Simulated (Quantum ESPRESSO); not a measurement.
# NdCd: which magnetic order is lowest, part 2 of 2

Wanted: the moments of NdCd and the energy of each order that was tried.

Quantum ESPRESSO 7.5; PBE; plane waves with SSSP 1.3 efficiency PBE potentials, no spin-orbit coupling.

So far, absolute magnetization (μB): step 2 (run 1 (ferro +)) 3.83.

## Step 5: Start 4: antiferro q=(0,0,1/2) +−

The cell is doubled to 4 atoms to hold this order.

pw.py

```python
from ase import Atoms
from ase.calculators.espresso import Espresso, EspressoProfile

atoms = Atoms(['Nd', 'Nd', 'Cd', 'Cd'],
    cell=[[3.84460747, 0.0, 0.0],
         [0.0, 3.84460747, 0.0],
         [0.0, 0.0, 7.68921494]],
    scaled_positions=[[0.5, 0.5, 0.25],
         [0.5, 0.5, 0.75],
         [0.0, 0.0, 0.0],
         [0.0, 0.0, 0.5]],
    pbc=True,
    magmoms=[3.0, -3.0, 0.0, 0.0])
input_data = {
    'control': {'calculation': 'scf', 'prefix': 'pwscf', 'outdir': './tmp', 'disk_io': 'nowf'},
    'system': {'ecutwfc': 60.0, 'ecutrho': 480.0, 'nbnd': 35, 'occupations': 'smearing', 'smearing': 'fd', 'degauss': 0.00734986, 'nspin': 2},
    'electrons': {'conv_thr': 8e-09, 'electron_maxstep': 150, 'mixing_beta': 0.3},
}
atoms.calc = Espresso(
    profile=EspressoProfile(command='mpirun -n 2 pw.x -nk 2', pseudo_dir='pseudo'),
    pseudopotentials={'Cd': 'Cd.pbe-dn-rrkjus_psl.0.3.1.UPF', 'Nd': 'Nd.paw.z_14.atompaw.wentzcovitch.v1.2.upf'},
    input_data=input_data,
    kpts=(8, 8, 4),
    koffset=(0, 0, 0))
atoms.get_potential_energy()
energy = atoms.calc.results['free_energy']
print(f'free energy: {energy:.6f} eV')
print('site moments (muB):', atoms.get_magnetic_moments().round(3))
```

Started as:

```console
$ OMP_NUM_THREADS=1 python3 pw.py > pw.log
```

The log of the run:

```text
     [... lines left out ...]
--- espresso.pwo ---
Program PWSCF v.7.5 starts
     [... lines left out ...]
     number of atoms/cell      =            4
     [... lines left out ...]
     number of electrons       =        52.00
     number of Kohn-Sham states=           35
     kinetic-energy cutoff     =      60.0000  Ry
     charge density cutoff     =     480.0000  Ry
     scf convergence threshold =      8.0E-09
     [... lines left out ...]
     16 Sym. Ops., with inversion, found ( 8 have fractional translation)
     [... lines left out ...]
     number of k points=    45  Fermi-Dirac smearing, width (Ry)=  0.0073
     [... lines left out ...]
     iteration # 57     ecut=    60.00 Ry     beta= 0.30
     [... lines left out ...]
[key lines of the parts left out:]
total energy              =   -1319.28022850 Ry
total magnetization       =    -3.92 Bohr mag/cell
```

The job ended after 17 min (2 MPI ranks of Arm Neoverse V2, shared host; peak memory 1.8 GiB).

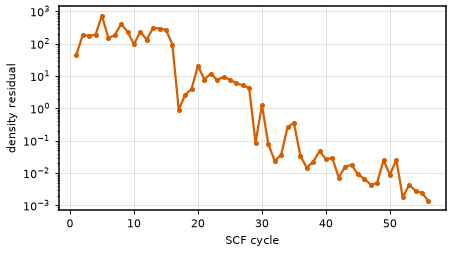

Residual by cycle in this run.

The run was cut off at its time limit.

After 56 cycles the residual stands at 0.0014.

## Step 6: Start 5: no spin polarisation

pw.py

```python
from ase import Atoms
from ase.calculators.espresso import Espresso, EspressoProfile

atoms = Atoms(['Nd', 'Cd'],
    cell=[[3.84460747, 0.0, 0.0],
         [0.0, 3.84460747, 0.0],
         [0.0, 0.0, 3.84460747]],
    scaled_positions=[[0.5, 0.5, 0.5],
         [0.0, 0.0, 0.0]],
    pbc=True)
input_data = {
    'control': {'calculation': 'scf', 'prefix': 'pwscf', 'outdir': './tmp', 'disk_io': 'nowf'},
    'system': {'ecutwfc': 60.0, 'ecutrho': 480.0, 'nbnd': 20, 'occupations': 'smearing', 'smearing': 'fd', 'degauss': 0.00734986},
    'electrons': {'conv_thr': 4e-09, 'electron_maxstep': 150, 'mixing_beta': 0.3},
}
atoms.calc = Espresso(
    profile=EspressoProfile(command='mpirun -n 2 pw.x -nk 2', pseudo_dir='pseudo'),
    pseudopotentials={'Cd': 'Cd.pbe-dn-rrkjus_psl.0.3.1.UPF', 'Nd': 'Nd.paw.z_14.atompaw.wentzcovitch.v1.2.upf'},
    input_data=input_data,
    kpts=(8, 8, 8),
    koffset=(0, 0, 0))
atoms.get_potential_energy()
energy = atoms.calc.results['free_energy']
print(f'free energy: {energy:.6f} eV')
```

Started as:

```console
$ OMP_NUM_THREADS=1 python3 pw.py > pw.log
```

The log of the run:

```text
     [... lines left out ...]
free energy: -8973.774568 eV
--- espresso.pwo ---
Program PWSCF v.7.5 starts
     [... lines left out ...]
     number of atoms/cell      =            2
     [... lines left out ...]
     number of electrons       =        26.00
     number of Kohn-Sham states=           20
     kinetic-energy cutoff     =      60.0000  Ry
     charge density cutoff     =     480.0000  Ry
     scf convergence threshold =      4.0E-09
     [... lines left out ...]
     48 Sym. Ops., with inversion, found
     [... lines left out ...]
     number of k points=    35  Fermi-Dirac smearing, width (Ry)=  0.0073
     [... lines left out ...]
     iteration # 26     ecut=    60.00 Ry     beta= 0.30
     [... lines left out ...]
     the Fermi energy is    11.2588 ev
!    total energy              =    -659.56032319 Ry
     estimated scf accuracy    <          8.8E-10 Ry
     smearing contrib. (-TS)   =      -0.04866946 Ry
     [... lines left out ...]
     convergence has been achieved in  26 iterations
```

It took 69 s on 2 MPI ranks; peak memory 0.86 GiB; 2.3 min of CPU time.

Read from the output:

| Quantity | Value |
| --- | --- |
| smearing term TS | 0.6622 eV |
| final state | non-magnetic (no spin polarisation) |

## Step 7: An input with a fault

One input was spoiled on purpose, to see how the program answers.

pw.in

```
&CONTROL
  calculation = 'scf'
  prefix = 'pwscf'
  outdir = './tmp'
  pseudo_dir = './pseudo'
  disk_io = 'nowf'
/
&SYSTEM
  ibrav = 0
  nat = 2
  ntyp = 2
  ecutwfc = 60
  ecutrho = 480
  nbnd = 21
  occupations = 'smearing'
  smearing = 'fd'
  degauss = 0.00734986
  nspin = 2
  starting_magnetization(1) = 0.2143
  starting_magnetization(2) = 0
/
&ELECTRONS
  conv_thr = 4d-09
  electron_maxstep = 75
  mixing_beta = 1
  mixing_ndim = 1
/
ATOMIC_SPECIES
Nd    144.2420 Nd.paw.z_14.atompaw.wentzcovitch.v1.2.upf
Cd    112.4140 Cd.pbe-dn-rrkjus_psl.0.3.1.UPF
CELL_PARAMETERS angstrom
   3.8446074700    0.0000000000    0.0000000000
   0.0000000000    3.8446074700    0.0000000000
   0.0000000000    0.0000000000    3.8446074700
ATOMIC_POSITIONS crystal
Nd      0.5000000000    0.5000000000    0.5000000000
Cd      0.0000000000    0.0000000000    0.0000000000
K_POINTS automatic
8 8 8 0 0 0
```

Started as:

```console
$ OMP_NUM_THREADS=1 mpirun -n 2 pw.x -nk 2 -in pw.in > pw.out
```

The log of the run:

```text
     [... lines left out ...]
Program PWSCF v.7.5 starts
     [... lines left out ...]
     number of atoms/cell      =            2
     [... lines left out ...]
     number of electrons       =        26.00
     number of Kohn-Sham states=           21
     kinetic-energy cutoff     =      60.0000  Ry
     charge density cutoff     =     480.0000  Ry
     scf convergence threshold =      4.0E-09
     [... lines left out ...]
     48 Sym. Ops., with inversion, found
     [... lines left out ...]
     number of k points=    35  Fermi-Dirac smearing, width (Ry)=  0.0073
     [... lines left out ...]
     iteration # 35     ecut=    60.00 Ry     beta= 1.00
     [... lines left out ...]
[key lines of the parts left out:]
total energy              =    -609.99147062 Ry
total magnetization       =     0.39 Bohr mag/cell
```

Run time: 4 min. Hardware: 2 MPI ranks; peak memory 0.82 GiB.

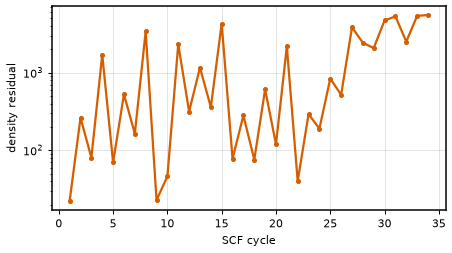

Residual by cycle in this run.

The run was cut off at its time limit.

After 34 cycles the residual stands at 5517.

The fault put into the input: mixing far too strong.

## Step 8: The states side by side

An order is kept where moments of 0.15 μB or more survive with the typed signs; meshes match where a doubled cell samples the same k points as the first cell.

Orders:

| start | final state | typed order kept | energy over the lowest (meV a seeded atom) | largest site moment (μB) | net moment (μB a cell of the first run) | mesh matched | CPU time (s) |
| --- | --- | --- | --- | --- | --- | --- | --- |
| ferro + | ferromagnetic | yes | 0 | 3.517 | 3.831 | yes | 204.2 |
| no spin polarisation | non-magnetic | - | 1464 | 0 | 0 | yes | 137.4 |

## Step 9: Outcome

| Quantity | Value |
| --- | --- |
| state of the parallel start | ferromagnetic (from ferro +) |
| largest site moment | 3.52 μB |
| state without moments | 1464 meV a seeded atom higher |

In words: No opposed start converged, so the orders are not ranked. Open 4f shells have many stationary orbital fillings, so the state need not be the lowest, and spin-only moments miss the orbital part. Without a U the 4f states are treated as itinerant, which they seldom are. Energies are free energies at an electronic temperature of 1160 K, which lowers moments and differences where the moments are itinerant.

[Logs and program files are shortened in this print: banners, set-up blocks, solver, clock and traceback lines can be left out without a mark of their own.]

[Logs are printed without paths, hosts, clocks, repeated set-up lines and the standing remarks that a program may print on its own settings, such as how far it seeks lower states.]

[Hosts, paths, dates, database ids (printed as entryN), source tags and the programs' standing remarks are cut or masked in the printed files.]

[Where a cell is said to come from a database of computed structures, the database is the Materials Project.]
